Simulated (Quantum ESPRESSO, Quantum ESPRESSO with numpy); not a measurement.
# CaS (Oldhamite): polar coupling, polarons and model mobilities

Aim: how strongly do carriers in CaS (Oldhamite) couple to the lattice, and what mobility can be expected?

Calculated with Quantum ESPRESSO 7.5; DFT LDA, scalar-relativistic, plane waves, PseudoDojo norm-conserving pseudopotentials.

The database entry behind the starting cell differs from later determinations by our own check (0.1 to 0.3 % short, probably kX units), so it need not match the best structure at ambient conditions.

## Step 1: The starting structure

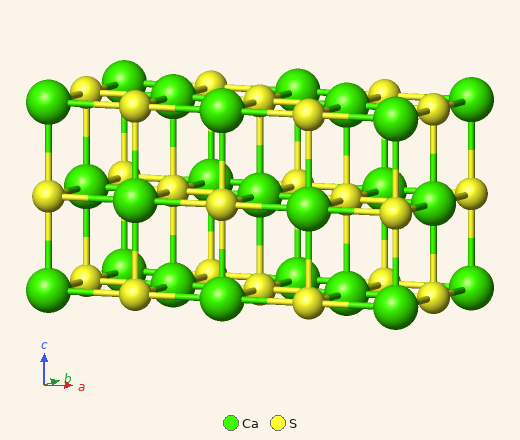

Start, viewed slightly off an axis; calcium green, sulfur yellow. 2×1×1 cells are drawn. This picture shows the conventional cell, with its axes. Some periodic images of atoms are drawn too.

## Step 2: Ground state

The self-consistent density of the unstrained cell, on which its band runs build.

The input, scf.in:

```
&CONTROL
  calculation = 'scf'
  prefix      = 'x'
  outdir      = './tmp'
  pseudo_dir  = './pseudo'
  tprnfor     = .true.
  tstress     = .true.
/
&SYSTEM
  ibrav       = 0
  nat         = 2
  ntyp        = 2
  ecutwfc     = 72.0
  occupations = 'fixed'
  nbnd        = 10
/
&ELECTRONS
  conv_thr         = 1.0d-12
  mixing_beta      = 0.7
  electron_maxstep = 100
/
ATOMIC_SPECIES
 Ca     40.0780  Ca.upf
 S      32.0600  S.upf
CELL_PARAMETERS angstrom
     0.000000000    2.843000000    2.843000000
     2.843000000    0.000000000    2.843000000
     2.843000000    2.843000000    0.000000000
ATOMIC_POSITIONS crystal
 Ca     0.000000000   0.000000000   0.000000000
 S      0.500000000   0.500000000   0.500000000
K_POINTS automatic
 8 8 8 0 0 0
```

Command:

```console
OMP_NUM_THREADS=1 mpirun -n 4 pw.x -nk 4 -in scf.in > scf.out
```

The log of the run:

```text
Program PWSCF v.7.5

     This program is part of the open-source Quantum ESPRESSO suite
     for quantum simulation of materials; please cite
         "P. Giannozzi et al., J. Phys.:Condens. Matter 21 395502 (2009);
         "P. Giannozzi et al., J. Phys.:Condens. Matter 29 465901 (2017);
         "P. Giannozzi et al., J. Chem. Phys. 152 154105 (2020);
     in publications or presentations arising from this work. More details at

     Message from routine setup:
[...]
Total force =     0.000000     Total SCF correction =     0.000000

     Computing stress (Cartesian axis) and pressure

          total   stress  (Ry/bohr**3)                   (kbar)     P=      -38.94
  -0.00026473  -0.00000000  -0.00000000          -38.94       -0.00       -0.00
  -0.00000000  -0.00026473  -0.00000000           -0.00      -38.94       -0.00
   0.00000000  -0.00000000  -0.00026473            0.00       -0.00      -38.94

     Writing all to output data dir ./tmp/x.save/ :
     XML data file, charge density, pseudopotentials, collected wavefunctions

   JOB DONE.
[key lines of the parts left out:]
!    total energy              =     -99.79724137 Ry
convergence has been achieved in  12 iterations
```

Run time: 5.5 s. Hardware: 4 MPI ranks of Intel Xeon 6975P-C (Granite Rapids), shared host; peak memory 0.08 GiB.

This step gave:

| Quantity | Value |
| --- | --- |
| free energy | -1357.8106 eV |
| energy per atom | -678.9053 eV |
| volume per atom | 22.98 Å³ |
| pressure | -3.894 GPa |
| gap on the ground-state mesh | 2.142 eV |

At this level the gap is 2.14 eV on the k-mesh of the self-consistent run, which can miss the band edges.

## Step 3: Curvature at the band edges

The curvature is taken from levels at small steps around each extremum, in 13 directions and at two step lengths.

The input, bands.in:

```
&CONTROL
  verbosity = 'high'
  calculation = 'bands'
  prefix      = 'x'
  outdir      = './tmp'
  pseudo_dir  = './pseudo'
/
&SYSTEM
  nbnd = 16
  ibrav       = 0
  nat         = 2
  ntyp        = 2
  ecutwfc     = 72.0
  occupations = 'fixed'
/
&ELECTRONS
  diago_full_acc = .true.
  diago_thr_init = 1.0d-9
  conv_thr         = 1.0d-12
  mixing_beta      = 0.7
  electron_maxstep = 100
/
ATOMIC_SPECIES
 Ca     40.0780  Ca.upf
 S      32.0600  S.upf
CELL_PARAMETERS angstrom
     0.000000000    2.843000000    2.843000000
     2.843000000    0.000000000    2.843000000
     2.843000000    2.843000000    0.000000000
ATOMIC_POSITIONS crystal
 Ca     0.000000000   0.000000000   0.000000000
 S      0.500000000   0.500000000   0.500000000
K_POINTS crystal
 106
   0.000000000 -0.500000000 -0.500000000 1
   0.000000000 -0.481900900 -0.481900900 1
   0.018099100 -0.500000000 -0.481900900 1
   0.018099100 -0.481900900 -0.500000000 1
   0.012797996 -0.487202004 -0.474404007 1
  -0.012797996 -0.487202004 -0.500000000 1
   0.012797996 -0.474404007 -0.487202004 1
  -0.012797996 -0.500000000 -0.487202004 1
      [... 98 more points cut here ...]
```

Command:

```console
OMP_NUM_THREADS=1 mpirun -n 4 pw.x -nk 4 -in bands.in > bands.out
```

The log of the run:

```text
[banner, memory and clock lines left out]
Program PWSCF v.7.5

     Atomic positions and unit cell read from directory:
     ./tmp/x.save/

     Message from routine setup:
     using ibrav=0 with symmetry is DISCOURAGED, use correct ibrav instead

     G-vector sticks info

     bravais-lattice index     =            0
     lattice parameter (alat)  =       7.5979  a.u.
     unit-cell volume          =     310.1396 (a.u.)^3
     number of atoms/cell      =            2
     number of atomic types    =            2
     number of electrons       =        16.00
[...]
k =-0.6815 0.0000-0.0000 (  3242 PWs)   bands (ev):

   -32.9519 -14.3166 -14.2369 -14.2369  -4.8179   3.5292   5.0367   5.0367
[...]
k =-0.7071 0.0256-0.0000 (  3242 PWs)   bands (ev):

[...]
k =-0.7071 0.0000 0.0256 (  3242 PWs)   bands (ev):

[...]
[... levels at further points cut ...]
          k = 0.0111-0.0111-0.0111 (  3158 PWs)   bands (ev):

   -32.9683 -14.1852 -14.1848 -14.1848  -5.4572   5.8459   5.8551   5.8551
     9.7745   9.8273   9.8287   9.8287  10.4701  10.4701  16.5095  18.8767

     XML data file, pseudopotentials, collected wavefunctions
```

Wall time 12 s (4 MPI ranks); peak memory 0.09 GiB; 47 s of CPU time.

Numbers from this step:

* gap: 2.142 eV
* least direct gap at the extrema: 2.966 eV

Principal masses from central differences at 0.008 and 0.03 1/Å; none where several bands meet, where no mass tensor could be fitted or where the gap at the point is too small for a parabola; 0.04 and 0.08 1/Å away from Γ, extrapolated to zero step, since the plane-wave count jumps with k. Band extrema:

```
      band  point  k1    k2    k3  valleys in the zone  degeneracy  E - E_VBM (eV)  direct gap there (eV)  m1 (m_e)  m2 (m_e)  m3 (m_e)  DOS mass of one valley (m_e)  conductivity mass (m_e)  non-parabolicity (1/eV)
conduction      X   0  -0.5  -0.5                    3           1           2.142                  2.966     0.299     0.299      1.42                         0.503                    0.406                        -
   valence      Γ   0     0     0                    1           3               0                  3.903         -         -         -                             -                        -                        -
```

The refined gap is 2.142 eV, within a few meV of the value on the ground-state mesh. The valence top is threefold here, which spin–orbit coupling would split.

## Step 4: Deformation potentials

Levels of different cells share no zero. Differences between bands need none; single edges are taken against the potential at the nuclei and a deep semicore band.

This step: DFT LDA, scalar-relativistic, plane waves, PseudoDojo norm-conserving pseudopotentials (Quantum ESPRESSO with numpy post-processing).

Numbers from this step:

```
bulk modulus                            : 51 GPa
conduction volume potential             : 5.724 eV, from the deepest semicore band
valence volume potential                : 3.395 eV, from the deepest semicore band
C11                                     : 113.5 GPa
C12                                     : 19.7 GPa
C44                                     : 34.7 GPa
shear deformation potential b           : -0.257 eV (Bir-Pikus, valence band at Γ)
shear deformation potential d           : -2.966 eV (Bir-Pikus, valence band at Γ)
Ξu of the X valleys                     : 0.603 eV, Herring-Vogt Xi_u of that conduction valley
effective acoustic potentials           : 5.74, 4.82 eV, electrons and holes, as the scattering model takes them: the volume part, with a shear part where a uniaxial potential or b and d were obtained; below cubic symmetry the r.m.s. over the strain directions that were run, each counted once
volume deformation potential of the gap : 2.329 eV, dE_gap/dlnV
pressure coefficient of the gap         : -45.7 meV/GPa
```

Central differences at +-0.01; hydro per unit volume strain; trig: xy = yz = xz; mean over a degenerate set; potential at the nuclei: smooth potential under a Gaussian of 0.2 Å, mean over atoms; neither reference gives absolute potentials. Deformation, by row:

```csv
strain,band,point,kx (Å⁻¹),ky (Å⁻¹),kz (Å⁻¹),"dE/d(strain), from the electrostatic potential at the nuclei (eV)",the same from the deepest semicore band (eV),lowest branch less the mean (eV),highest branch less the mean (eV)
hydro,conduction,X,-1.105,0,0,4.256,5.724,-,-
hydro,valence,Γ,0,0,0,1.927,3.395,0,0
zz,conduction,X,-1.105,0,0,4.058,5.524,-,-
zz,conduction,X,0,0,-1.105,4.661,6.127,-,-
zz,valence,Γ,0,0,0,1.93,3.396,-0.515,0.257
trig,conduction,X,-1.105,0,0,-0.018,-0.016,-,-
trig,valence,Γ,0,0,0,0.005,0.008,-10.27,5.137
```

One per cent more volume, by uniform scaling, moves the gap of 2.14 eV by +23 meV.

## Step 5: Zone-centre phonons and dielectric response

The response to fields and displacements at Γ gives ε∞, the Born charges and the optical modes.

This step: DFT LDA, scalar-relativistic, plane waves, PseudoDojo norm-conserving pseudopotentials (Quantum ESPRESSO 7.5).

The input, ph.in:

```
phonons
&INPUTPH
  prefix = 'x'
  outdir = './tmp'
  fildyn = 'g.dyn'
  tr2_ph = 1.0d-16
  epsil  = .true.
/
0.000000000 0.000000000 0.000000000
```

scf.in is that of step 2.

Command:

```console
OMP_NUM_THREADS=1 mpirun -n 4 ph.x -nk 4 -in ph.in > ph.out
```

The log of the run:

```text
[banner, memory and clock lines left out]
Program PHONON v.7.5

     ./tmp/x.save/

     IMPORTANT: XC functional enforced from input :
     Exchange-correlation= PW
                           (   1   4   0   0   0   0   0)
     Any further DFT definition will be discarded
     Please, verify this is what you really want

     G-vector sticks info

     Reading collected, re-writing distributed wavefunctions in ./tmp/

     Number and degeneracy of irreps per q-point
       N         xq(1)         xq(2)         xq(3)   N irreps
[...]
freq (    1) =       0.211722 [THz] =       7.062292 [cm-1]
     freq (    2) =       0.211722 [THz] =       7.062292 [cm-1]
     freq (    3) =       0.211722 [THz] =       7.062292 [cm-1]
     freq (    4) =       6.263256 [THz] =     208.919743 [cm-1]
     freq (    5) =       6.263256 [THz] =     208.919743 [cm-1]
     freq (    6) =       6.263256 [THz] =     208.919743 [cm-1]
 **************************************************************************

     Mode symmetry, O_h (m-3m)  point group:

     freq (   1-   3) =          7.1  [cm-1]   --> T_1u G_15  G_4- I
     freq (   4-   6) =        208.9  [cm-1]   --> T_1u G_15  G_4- I
```

It took 67 s on 4 MPI ranks; peak memory 0.36 GiB; 4.4 min of CPU time.

This step gave:

```
Γ frequencies : 7.06, 7.06, 7.06, 208.9, 208.9, 208.9 cm⁻¹ (negative: imaginary), no sum rule, no LO-TO term
Γ symmetry    : T_1u G_15 G_4- I, T_1u G_15 G_4- I, T_1u G_15 G_4- I, T_1u G_15 G_4- I, T_1u G_15 G_4- I, T_1u G_15 G_4- I
```

ε∞:

```
5.23 0.00 0.00
0.00 5.23 0.00
0.00 0.00 5.23
```

Born charge (rows field, columns displacement), before the sum rule (e), principal values of the symmetric part by kind of site:

```
atom  atoms with these values    low  middle   high   mean
 Ca1                        1   2.37    2.37   2.37   2.37
  S2                        1  -2.37   -2.37  -2.37  -2.37
```

In full for S2:

```
-2.37  0.00  0.00
 0.00 -2.37  0.00
 0.00  0.00 -2.37
```

Normalised displacements of the dynamical-matrix file; no sum rule. The modes at Γ (shares of kinetic energy by element, %):

```csv
mode,frequency (cm⁻¹),symmetry,Ca %,S %
1,7.1,T_1u G_15 G_4- I,56,44
2,7.1,T_1u G_15 G_4- I,56,44
3,7.1,T_1u G_15 G_4- I,56,44
4,208.9,T_1u G_15 G_4- I,44,56
5,208.9,T_1u G_15 G_4- I,44,56
6,208.9,T_1u G_15 G_4- I,44,56
```

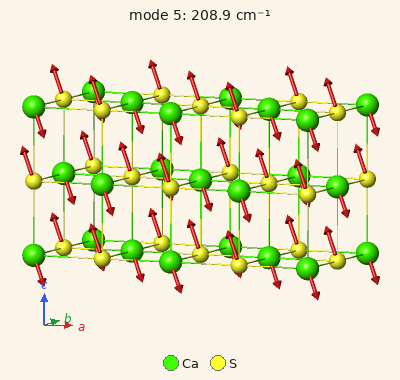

Displacement patterns of mode 5 at Γ; arrows are exaggerated. 2×1×1 conventional cells are drawn. Some periodic images of atoms are drawn too.

## Step 6: Modes, infrared intensities and the static constant

The dynamical matrix is diagonalised with the sum rule, and the modes' dipoles give the ionic part of the static constant.

The input, dynmat.in:

```
&INPUT
  fildyn = 'g.dyn'
  asr    = 'simple'
  fileig = 'dynmat.eig'
  lperm  = .true.
/
```

Command:

```console
dynmat.x -in dynmat.in > dynmat.out
```

The log of the run:

```text
[banner, memory and clock lines left out]
Program DYNMAT v.7.5

     Reading Dynamical Matrix from file g.dyn
     ...Force constants read
     ...epsilon and Z* read
     A direction for q was not specified:TO-LO splitting will be absent

     Polarizability (A^3 units)
     multiply by 0.414696 for Clausius-Mossotti correction
        15.485452    0.000000    0.000000
         0.000000   15.485452    0.000000
        -0.000000   -0.000000   15.485452

     IR activities are in (D/A)^2/amu units

# mode   [cm-1]    [THz]      IR
    1     -0.00   -0.0000    0.0000
    2     -0.00   -0.0000    0.0000
    3      0.00    0.0000    0.0000
    4    208.80    6.2597    7.2688
    5    208.80    6.2597    7.2688
    6    208.80    6.2597    7.2688

Electronic dielectric permittivity tensor (relative, adimensional)
[...]
... with zone-center polar mode contributions
[...]
0.000000   12.971375   -0.000000
         0.000000   -0.000000   12.971375
```

The job ended after 0.57 s (1 thread; peak memory 0.36 GiB).

This step gave:

* frequencies: 0, 0, 0, 208.8, 208.8, 208.8 cm⁻¹

Unit eigenvectors of the mass-weighted matrix after the sum rule; no LO-TO term. The modes at Γ (shares of kinetic energy by element, %):

| mode | frequency (cm⁻¹) | symmetry | Ca % | S % |
| --- | --- | --- | --- | --- |
| 1 | 0.0 | T_1u G_15 G_4- I | 56 | 44 |
| 2 | 0.0 | T_1u G_15 G_4- I | 56 | 44 |
| 3 | 0.0 | T_1u G_15 G_4- I | 56 | 44 |
| 4 | 208.8 | T_1u G_15 G_4- I | 44 | 56 |
| 5 | 208.8 | T_1u G_15 G_4- I | 44 | 56 |
| 6 | 208.8 | T_1u G_15 G_4- I | 44 | 56 |

Each mode apart, no LO-TO term. Infrared lines, with heights relative to the strongest:

| position (cm⁻¹) | lines merged | label | IR intensity, relative |
| --- | --- | --- | --- |
| 209 | 3 | T_1u G_15 G_4- I | 100 |

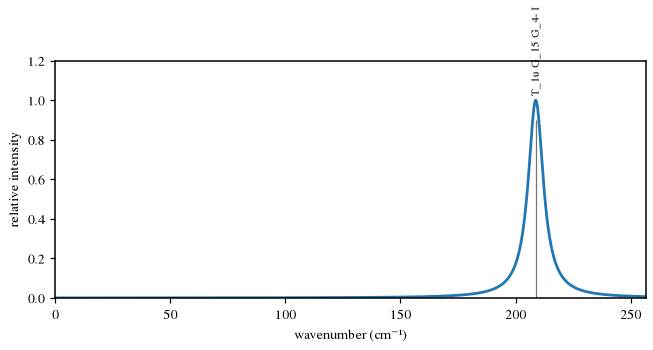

The infrared spectrum, broadened with Lorentzians of width 8 cm⁻¹; bars mark the lines.

ε₀ (ions relaxed, fixed cell):

```
12.97  0.00  0.00
 0.00 12.97  0.00
 0.00  0.00 12.97
```

## Step 7: Zone-centre modes with the field of longitudinal waves

The input, dynmat.in:

```
&INPUT
  fildyn = 'g.dyn'
  asr    = 'simple'
  fileig = 'dynmat.eig'
  q(1)   = 1.0
  q(2)   = 0.0
  q(3)   = 0.0
/
```

Command:

```console
dynmat.x -in dynmat.in > dynmat.out
```

The log of the run:

```text
[banner, memory and clock lines left out]
Program DYNMAT v.7.5

     Reading Dynamical Matrix from file g.dyn
     ...Force constants read
     ...epsilon and Z* read

     Polarizability (A^3 units)
     multiply by 0.414696 for Clausius-Mossotti correction
        15.485452    0.000000    0.000000
         0.000000   15.485452    0.000000
        -0.000000   -0.000000   15.485452

     IR activities are in (D/A)^2/amu units

# mode   [cm-1]    [THz]      IR
    1     -0.00   -0.0000    0.0000
    2      0.00    0.0000    0.0000
    3      0.00    0.0000    0.0000
    4    208.80    6.2597    7.2688
    5    208.80    6.2597    7.2688
    6    328.70    9.8543    7.2688
```

Run time: 0.57 s. Hardware: 1 thread; peak memory 0.36 GiB.

This step gave:

* frequencies: 0, 0, 0, 208.8, 208.8, 328.7 cm⁻¹

## Step 8: Models fed with these numbers

The masses and dielectric data now enter closed formulas: Feynman's polaron for polar coupling, and, with the potentials and the stiffness, relaxation times for acoustic, polar and impurity scattering.

This step: DFT LDA, scalar-relativistic, plane waves, PseudoDojo norm-conserving pseudopotentials (Quantum ESPRESSO with numpy post-processing).

Numbers from this step:

* electron hydrogenic level: 32.8 meV, effective-mass donor or acceptor, conductivity mass and static constant
* electron bohr radius: 16.9 Å
* hole hydrogenic level: 66.9 meV, effective-mass donor or acceptor, conductivity mass and static constant
* hole bohr radius: 8.3 Å
* Fröhlich estimate of the gap shift: -134.6 meV, zero-point, weak-coupling estimate
* Wannier exciton binding: 135, 22 meV, with eps_inf and with eps_static

Parabolic valleys; elastic rates added, polar scattering with in-scattering (Rode's ladder). Electrons at 300 K, model:

```csv
n = N_ionised (cm^-3),mobility (cm²/Vs),|S| (uV/K),conductivity (S/cm),power factor (uW/cm K²)
1.00e15,79.7,1051,0.0128,0.0141
1.00e16,79.2,853,0.127,0.0924
1.00e17,76.6,657,1.23,0.53
1.00e18,67.5,466,10.8,2.35
1.00e19,55.3,281,88.7,6.99
1.00e20,49,122,784,11.7
```

[end of part 1 of 2]

[Launcher and loader lines and one remark on files are left out of these logs.]

[Logs are printed without paths, hosts, clocks, repeated set-up lines and the standing remarks that a program may print on its own settings, such as how far it seeks lower states.]

[Hosts, paths, dates, database ids (printed as entryN), source tags and the programs' standing remarks are cut or masked in the printed files.]
